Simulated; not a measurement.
# La: a phonon dispersion with imaginary modes

Lanthanum (La, space group P6₃/mmc, No. 194), with a = 3.636 Å and c = 6.012 Å. The plot shows phonons computed with PBEsol by density-functional perturbation theory on 3 × 3 × 2 wavevectors, at the computed lattice constants.

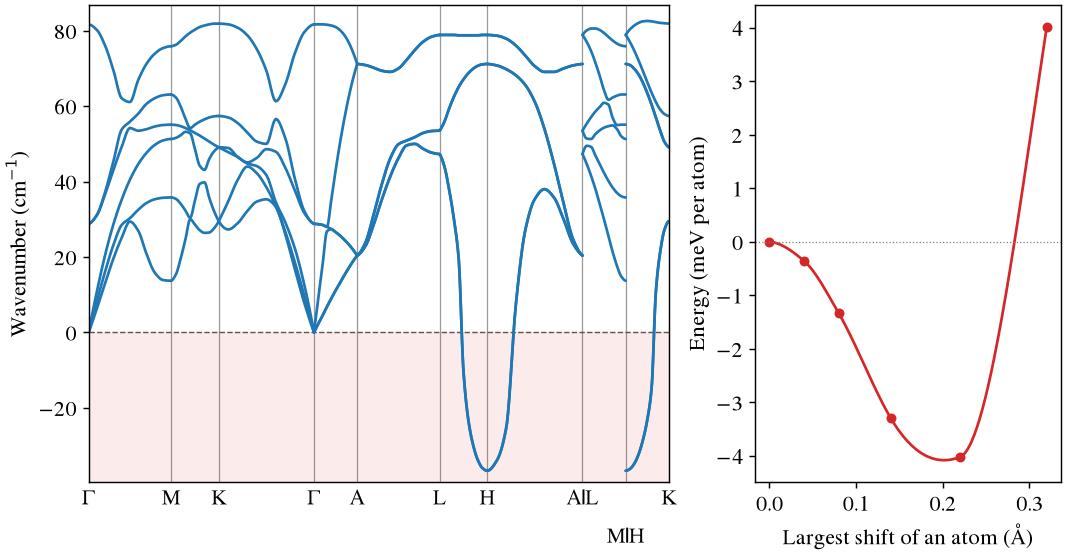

Imaginary frequencies are drawn below zero, as usual. Two branches dip below zero; the softest mode has 36.7i cm⁻¹, at H. In the harmonic approximation the energy therefore falls when the atoms are displaced along that mode, so this structure of La isn't a minimum of the energy with PBEsol. The right-hand panel shows the energy as the atoms are moved along this pattern in the fixed cell: it falls to −4.0 meV per atom at a shift of about 0.22 Å and then rises again, one side of a double well. Interpolated over the whole Brillouin zone, roughly 3 % of the modes are imaginary. Vibrations at finite temperature, which this calculation leaves out, can still hold such a structure together.

Whether La takes this structure at room conditions isn't tested here.

The underlying crystal structure is not the ambient form of La, or its cell was measured under non-ambient conditions.

Cost of the run (DFPT phonons, PBEsol, La, 2 atoms, k-mesh 15×15×8, cutoff 420 eV, q-mesh 3×3×2): 4 min of wall time on 4 threads of Arm Neoverse V2, shared host.
